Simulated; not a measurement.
## Run report: NiSi$_{2}$, single-point calculation

System: NiSi$_{2}$ (9 atoms in the cell).
Method: DFT PBEsol, scalar-relativistic, plane waves, PAW, no spin polarisation.

The structure derives from an entry of the Crystallography Open Database. It belongs to a series of runs on one base structure; here: the crystal above the cut slid by 0.2 of the vector 1 a1 + 0 a2 (3.812 Å). Figures and captions count atoms from 1; the log counts them from 0 in places.

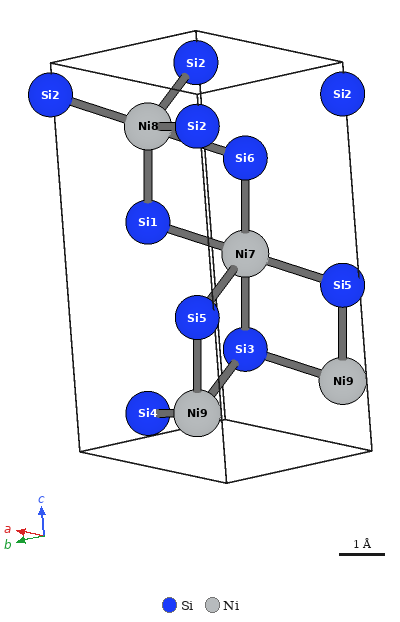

The structure (ball-and-stick view of the cell of the calculation, set on other vectors, seen at an oblique angle; atoms are numbered from 1 in the order of the input). An atom can appear more than once, as a periodic image. Near neighbours in the periodic cell (some may lie outside the picture): Si has 4 Ni at 2.33 Å; Si has 4 Ni at 2.33 to 2.46 Å and 1 Si at 2.22 Å; Ni has 8 Si at 2.33 to 2.46 Å.

Input:
```yaml
crystal:
  lattice:
    - [2.6957048481, -2.6957048481, 0.0]
    - [2.6957048481, 0.0, -2.6957048481]
    - [5.9305506659, 4.8522687267, 5.3914096963]
  atoms:
    - { symbol: Si, position: [0.58333, 0.6666666667, 0.4166833333] }
    - { symbol: Si, position: [0.98333, 0.0, 0.08335] }
    - { symbol: Si, position: [0.18333, 0.3333333333, 0.7500166667] }
    - { symbol: Si, position: [0.48333, 0.6666666667, 0.9166833333] }
    - { symbol: Si, position: [0.88333, 0.0, 0.58335] }
    - { symbol: Si, position: [0.28333, 0.3333333333, 0.2500166667] }
    - { symbol: Ni, position: [0.23333, 0.3333333333, 0.5000166667] }
    - { symbol: Ni, position: [0.63333, 0.6666666667, 0.1666833333] }
    - { symbol: Ni, position: [0.83333, 0.0, 0.83335] }
basis:
  ecutwfc: 420
kpoints:
  mp_grid: { grid: [14, 14, 5] }
hamiltonian:
  xc: pbesol
scf:
  occupations: { method: gaussian, width: 0.15 }
output:
  forces: true
  stress: true
  eigenvalues: true
  write_density: true
  write_potential: true
  elf: true
  volumetric_format: npy
```

Run as:
```bash
dft run input.yaml --threads 2 --pin off --max-ram 5120MiB --backend cpu --events-out ev --progress --plain --runs-dir out
```

Output:
```
Engine: dft, aarch64-unknown-linux-gnu
Pseudopotentials: kind: paw
Pseudopotential: Si, paw, valence charge 4, recommended cutoff 420 eV (normal), Si.paw
Pseudopotential: Ni, paw, valence charge 18, recommended cutoff 420 eV (normal), Ni.paw
Functional definition: PBEsol
  exchange = pbesol_x
  correlation = pbesol_c
Crystal: 9 atoms, lattice volume = 117.535 Å³
Basis set: ecut = 420 eV, 2299 PW (Γ), exchange–correlation on 54×54×128 points (8 copies of the dense FFT grid, shifted against one another)
Bands: 48, of which v1, the nominal top of the filled ones, is band 39 counted from 1 (38 counted from 0)
Symmetry: 2 space group operations
Space group: P-1 (ITA 2), of the structure as read, at distance tolerance 4.9e-5 Å
k-points: 492 of 980
Non-local potential: Si, projectors of the file, l = 0: 2, l = 1: 2, l = 2: 2
Non-local potential: Ni, projectors of the file, l = 0: 3, l = 1: 2, l = 2: 3, l = 3: 1
PAW form: soft (Blöchl's): semilocal exchange-correlation on the pseudo side does not see the compensation charge
PAW frozen core: Si, regenerated for the run's functional, and the local potential with it (the file was generated under x = pbe(κ = 0.804, μ = 0.2195149727645171), c = pbe(β = 0.06672455060314922))
PAW frozen core: Ni, regenerated for the run's functional, and the local potential with it (the file was generated under x = pbe(κ = 0.804, μ = 0.2195149727645171), c = pbe(β = 0.06672455060314922))
PAW one-centre angular grid: Si, 110 points (default); XC on 64 Gauss nodes
PAW one-centre angular grid: Ni, 590 points (default); XC on 64 Gauss nodes
Initial density: superposition of atomic densities (neutral atoms: chi_scale 0, normalization atom), corrected by the library's trained network
Initial wavefunctions: pseudopotential atomic-orbital guess
Functional: x = pbesol(κ = 0.804, μ = 0.12345679012345678), c = pbesol(β = 0.046)
SCF iter   1: F=—  HF=-21147.485893 eV  |F-HF|=—  |Δ(HF+E_count)|=         —  Δρ=2.00e-2  dr2=2.81e-1  ethr=1.77e-3  ⟨swp⟩=8.2  Hψ=104585  notcnv=0
preconditioner: auto → Kerker (q_TF=auto, 2.548 Å⁻¹)  [metal: Δε(μ)=0.003 eV  Ē_g=7.382 eV  σ=0.150 eV  W_gap=0.01  n_scr=36 (ndim 8)  ℏωp=25.2 eV  f_vac=0.000  D(μ)=2.69/eV (n_scr^D=20)]
SCF iter   2: F=—  HF=-21147.450440 eV  |F-HF|=—  |Δ(HF+E_count)|=   3.55e-2  Δρ=5.28e-3  dr2=2.33e-2  ethr=3.60e-4  ⟨swp⟩=2.9  Hψ=38180  notcnv=0  defer=1067
SCF iter   3: F=—  HF=-21147.447767 eV  |F-HF|=—  |Δ(HF+E_count)|=   2.67e-3  Δρ=9.50e-4  dr2=1.31e-3  ethr=2.99e-5  ⟨swp⟩=1.2  Hψ=23722  notcnv=0  defer=1067
SCF iter   4: F=—  HF=-21147.447522 eV  |F-HF|=—  |Δ(HF+E_count)|=   2.45e-4  Δρ=2.00e-4  dr2=1.10e-4  ethr=1.68e-6  ⟨swp⟩=2.0  Hψ=31879  notcnv=0  defer=1067
SCF iter   5: F=—  HF=-21147.447538 eV  |F-HF|=—  |Δ(HF+E_count)|=   1.56e-5  Δρ=2.25e-4  dr2=4.00e-5  ethr=1.41e-7  ⟨swp⟩=2.0  Hψ=38913  notcnv=0  defer=1067
SCF iter   6: F=—  HF=-21147.447531 eV  |F-HF|=—  |Δ(HF+E_count)|=   6.82e-6  Δρ=5.19e-5  dr2=5.55e-6  ethr=5.12e-8  ⟨swp⟩=2.0  Hψ=29645  notcnv=0  defer=1067
SCF iter   7: F=—  HF=-21147.447531 eV  |F-HF|=—  |Δ(HF+E_count)|=   3.40e-8  Δρ=4.27e-5  dr2=1.62e-6  ethr=7.12e-9  ⟨swp⟩=2.3  Hψ=33472  notcnv=0  defer=1067
SCF iter   8: F=—  HF=-21147.447531 eV  |F-HF|=—  |Δ(HF+E_count)|=   1.63e-7  Δρ=7.90e-6  dr2=1.19e-7  ethr=2.08e-9  ⟨swp⟩=2.1  Hψ=28654  notcnv=0  defer=1067
SCF iter   9: F=-21147.447531 eV  HF=-21147.447531 eV  |F-HF|=3.33e-9  |Δ(HF+E_count)|=  2.91e-11  Δρ=1.69e-6  dr2=5.93e-9  ethr=1.28e-10  ⟨swp⟩=13.4  Hψ=161789  notcnv=0
SCF 1 converged in 9 iterations: F = -21147.447531 eV  dr2 = 5.93e-9
  greatest PAW one-centre occupation: 1.001 electrons in one spin orbital (limit 2), on the Ni atom at site 8 (counted from 0), in its partial waves of l = 1
SCF converged after 9 iterations
Free energy (F): -21147.447531 eV
Harris-Foulkes:  -21147.447531 eV  (|F-HF|=3.33e-9)
Internal energy: -21147.417762 eV  (E = F + TS)
E sigma→0 (E₀):  -21147.432646 eV
Entropy (-TS):   -0.029769 eV (-3.308 meV/atom)
Fermi energy:    13.247918 eV
--- Per-component energies (eV) ---
  E_band       = -1027.212206
  E_kinetic    = 1115.122612
  E_local      = -14668.913967  (includes V_loc(G=0)·N_el)
  E_nonlocal   = 2045.009213
  E_hartree    = 6338.702576
  E_xc         = -595.293581
  E_vxc        = -627.387113  (∫ρ·V_xc dr)
  E_paw        = -7768.478497  (= ΣΔE_a)
  E_vpaw       = -1568.451292  (= ΣTr[D̂ρ^β])
  E_aug_tail   = 0.001529  (compensation charges beyond the density's cutoff)
  E_ewald      = -7614.348876
  E_core_change = 0.781230  (= ΣΔE_core)
  E_smearing   = -0.029769  (= −TS)
  E_closure    = 0.000000  (closes the sum)
  Σ components = -21147.447531   (vs F -21147.447531, Δ=0.00e0)
--- Forces (eV/Å), atoms counted from 1 ---
  atom   1  Si    -0.08888689    -0.02863736    -0.02737015
  atom   2  Si    -0.03297020     2.12801639    -0.03545046
  atom   3  Si     0.09316493    -0.04439044     0.05278495
  atom   4  Si     0.03297020    -2.12801639     0.03545046
  atom   5  Si     0.08888689     0.02863736     0.02737015
  atom   6  Si    -0.09316493     0.04439044    -0.05278495
  atom   7  Ni     0.00000000     0.00000000     0.00000000
  atom   8  Ni     0.01448925    -0.13376327     0.24731637
  atom   9  Ni    -0.01448925     0.13376327    -0.24731637
  max |Σ_I F_I| component: 8.33e-17 eV/Å
--- Stress (GPa, compression-positive) ---
       -1.828457       0.053170      -0.181706
        0.053170       4.364156       1.638240
       -0.181706       1.638240       0.253732
  P = ⅓ Tr σ = 0.9298 GPa (9.298 kbar)
--- Band table (eV; the first three rows and the last of 492) ---
  k-point 0: bands = ["-91.1061", "-90.9472", "-90.9471", "-51.6787", "-51.6489", "-51.6276", "-51.5447", "-51.5447", "-51.5128", "-51.5128", "-51.4262", "-51.4252", "-0.6782", "0.9030", "0.9736", "5.2004", "5.2746", "7.9373", "8.1116", "8.1733", "8.2756", "8.2958", "8.4369", "8.5175", "9.6516", "9.6950", "9.7087", "9.7948", "9.8436", "9.9605", "10.0740", "10.4471", "12.1993", "12.3202", "12.5158", "13.0290", "13.1578", "14.2813", "14.5219", "14.5579", "14.7912", "15.0758", "15.1909", "15.3762", "15.4041", "15.5121", "15.5738", "15.8294"]
  k-point 1: bands = ["-91.1061", "-90.9472", "-90.9471", "-51.6787", "-51.6489", "-51.6276", "-51.5447", "-51.5447", "-51.5128", "-51.5128", "-51.4262", "-51.4252", "-0.6121", "0.3649", "1.6199", "4.2843", "6.1592", "7.9241", "8.0695", "8.1010", "8.2403", "8.3031", "8.4647", "8.4989", "9.6594", "9.6661", "9.7014", "9.7796", "9.8829", "9.9506", "9.9960", "10.7499", "11.9627", "12.2809", "12.5961", "13.0770", "13.3753", "13.8346", "14.3579", "14.5359", "14.5749", "14.9112", "15.1771", "15.3385", "15.3805", "15.5211", "15.9289", "16.0391"]
  k-point 2: bands = ["-91.1061", "-90.9472", "-90.9471", "-51.6787", "-51.6489", "-51.6276", "-51.5447", "-51.5447", "-51.5128", "-51.5128", "-51.4262", "-51.4252", "-0.4146", "-0.0874", "2.3670", "3.3896", "6.9665", "7.6037", "8.0495", "8.0854", "8.1486", "8.3537", "8.4587", "8.4921", "9.6248", "9.6744", "9.6846", "9.7389", "9.8905", "9.9379", "10.0573", "11.2478", "11.8238", "12.0821", "12.4459", "13.0484", "13.4640", "13.8508", "14.0350", "14.3419", "14.4887", "14.7829", "15.0540", "15.2876", "15.4617", "15.7526", "16.1252", "16.2070"]
  k-point 491: bands = ["-91.1061", "-90.9472", "-90.9472", "-51.6788", "-51.6493", "-51.6279", "-51.5449", "-51.5448", "-51.5136", "-51.5134", "-51.4262", "-51.4253", "2.1561", "2.6702", "2.8636", "3.5307", "5.2463", "5.5921", "6.0738", "6.7667", "8.3030", "8.3376", "8.4653", "8.5275", "8.6193", "8.8751", "9.5544", "9.6811", "9.7154", "9.8069", "9.8484", "9.9894", "10.0359", "10.1923", "10.3376", "10.5438", "10.9107", "11.4942", "11.7975", "13.2918", "13.5880", "14.3433", "14.7651", "15.0459", "15.6553", "15.9910", "16.7584", "17.9463"]
```

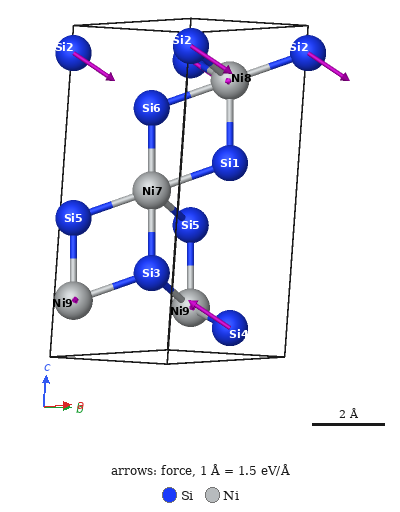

Forces on the atoms as pink arrows (ball-and-stick view of the cell of the calculation, set on other vectors, seen at an oblique angle; atoms are numbered from 1 in the order of the input); the smallest are left out. The largest act on Si2, Si4 (2.13 eV/Å). The geometry is not a stationary point of this energy.

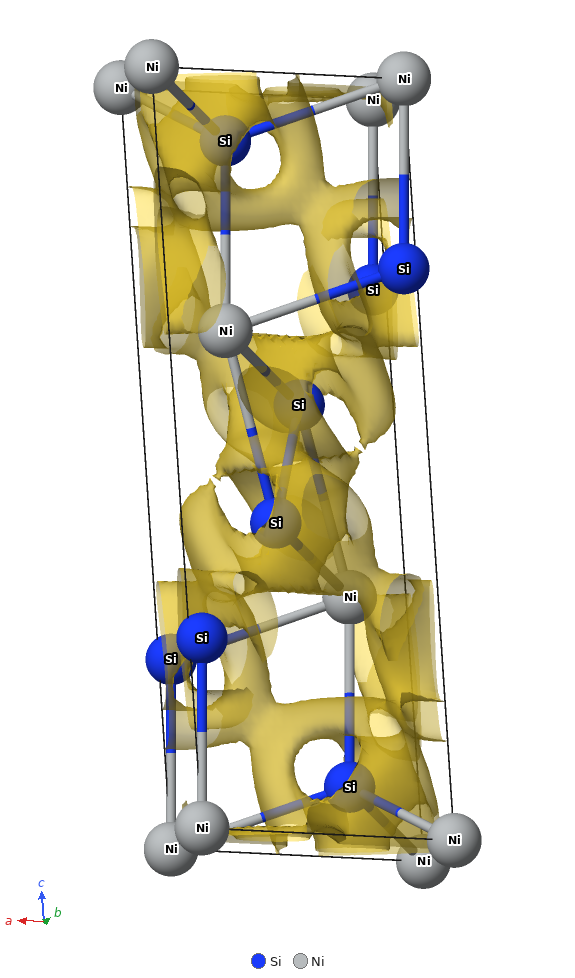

Isosurface of the electron localisation function at 0.6 (yellow), seen at an oblique angle. Core shells and regions of very low density are left out. Sticks mark near contacts. The outline is the cell set on symmetry axes. Values along the shortest contacts: Si–Si (2.22 Å): the ELF peaks at about 0.85 between the atoms (localised, shared-pair bonding). Si–Ni (2.33 Å): the ELF is about 0.55 at the midpoint. The fields are those of the smooth PAW valence density.

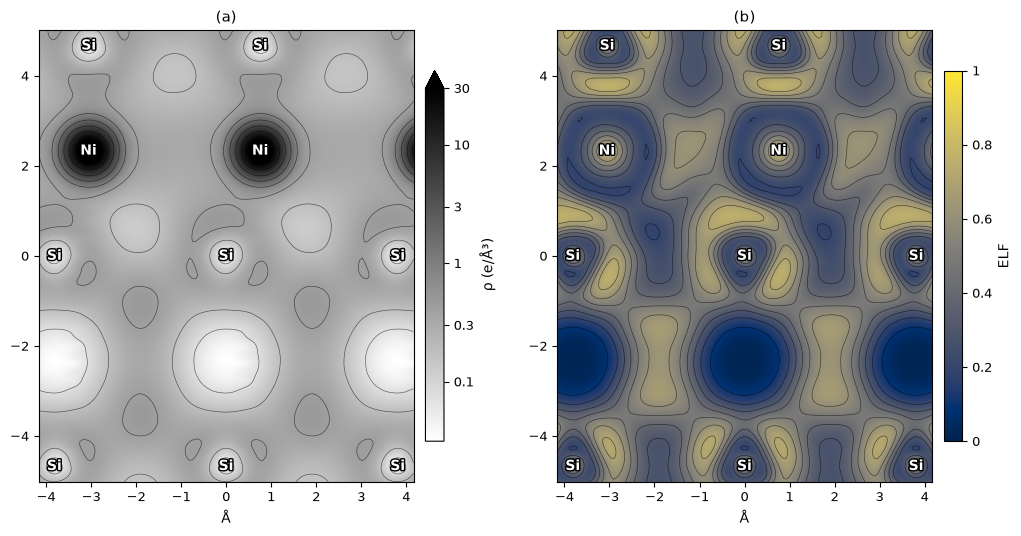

(a) valence electron density; (b) ELF on the (010) plane of the conventional cell. Si–Ni (2.33 Å): ρ is about 0.48 e/Å³ halfway; the ELF is about 0.50 at the midpoint. Si–Ni (2.46 Å): ρ at the midpoint is about 0.39 e/Å³; the ELF is about 0.50 at the midpoint. Away from the nuclei the density in this plane falls to 0.03 e/Å³ at its lowest. The strong features right at Ni lie inside the PAW spheres (semicore, d or f shells) and say nothing about bonding.

Key numbers:

| quantity | value |
| --- | --- |
| outcome | converged |
| space group (tolerance 0.01 Å) | P-1 (2) |
| electrons treated | 78 |
| free energy | −21147.4475 eV |
| Fermi energy | 13.248 eV |
| gap on the k-point mesh | none (metallic) |
| pressure | 0.93 GPa |
| largest force (length of the vector) | 2.129 eV/Å |
| hardware | 2 threads of Arm Neoverse V2, 24 GiB of memory available, shared host |
| wall time | 2.1 min (CPU time 4.1 min) |
| peak memory | 1.8 GiB |

The run has no spin polarisation, so a magnetic state may lie lower.
